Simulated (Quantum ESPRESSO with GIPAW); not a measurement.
# Reading a static ¹⁹F powder pattern: K₃GaF₆

K₃GaF₆ (space group Fm3̄m, No. 225). GIPAW with PBEsol, as programmed for Quantum ESPRESSO, gave the shielding tensors, after the atoms had been relaxed in the given cell. Shifts (zero: CFCl₃) follow from the shieldings by a line fitted to 14 measured values of other solids, which scatter about it by 7.1 ppm. The plot shows what the F site would give in a powder that doesn't spin, from the shielding tensor alone; couplings to other nuclei are left out, and 2.4 ppm of broadening is added. The tensor is scaled by the slope of the line, as the shift is.

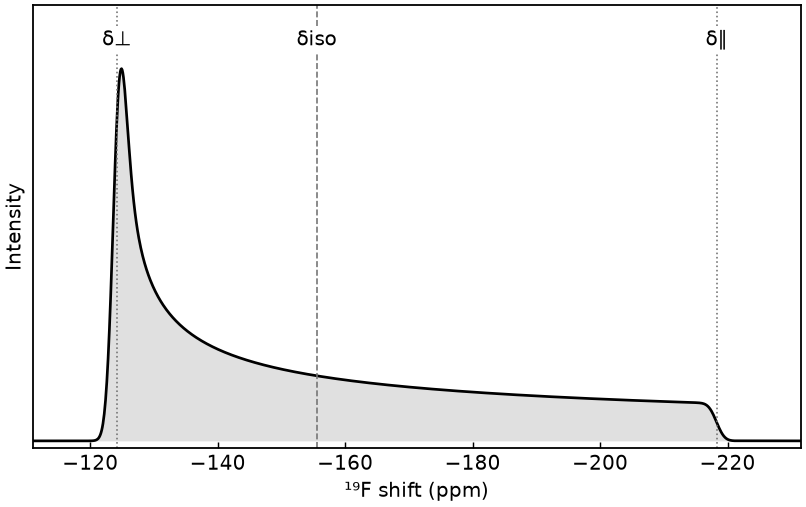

Each F atom has one Ga and five K at 1.90 to 3.08 Å. Two of the three principal shifts coincide, so the pattern has one high edge at δ⊥ = −124.1 ppm, where the field lies across the unique axis, and runs out at δ∥ = −218.3 ppm, where it lies along it. Far more crystallites have the axis across the field than along it, which is why the edge at δ⊥ is the high one. The span is 94.2 ppm and the skew 1.00; the mean of the three, −155.5 ppm, is where the line stands under fast magic-angle spinning. The most shielded direction (δ₃₃) points along the short bond to Ga.

Values given without a source come from calculations.

Wall times in the study that this comes from, which may hold more runs than are used here (PBEsol, K3GaF6, 10 atoms, k-mesh 3×3×3, cutoff 70 Ry), all on 4 MPI ranks of Arm Neoverse V1, shared host:

| program | run | wall time |
| --- | --- | --- |
| Quantum ESPRESSO's pw.x | SCF | 43 s |
| Quantum ESPRESSO's gipaw.x | NMR shieldings | 4.9 min |

Each time is that of one step. Some steps read the files of earlier runs, which need not all be listed here.

[This study's Quantum ESPRESSO runs used a patched development version (8.0dev).]
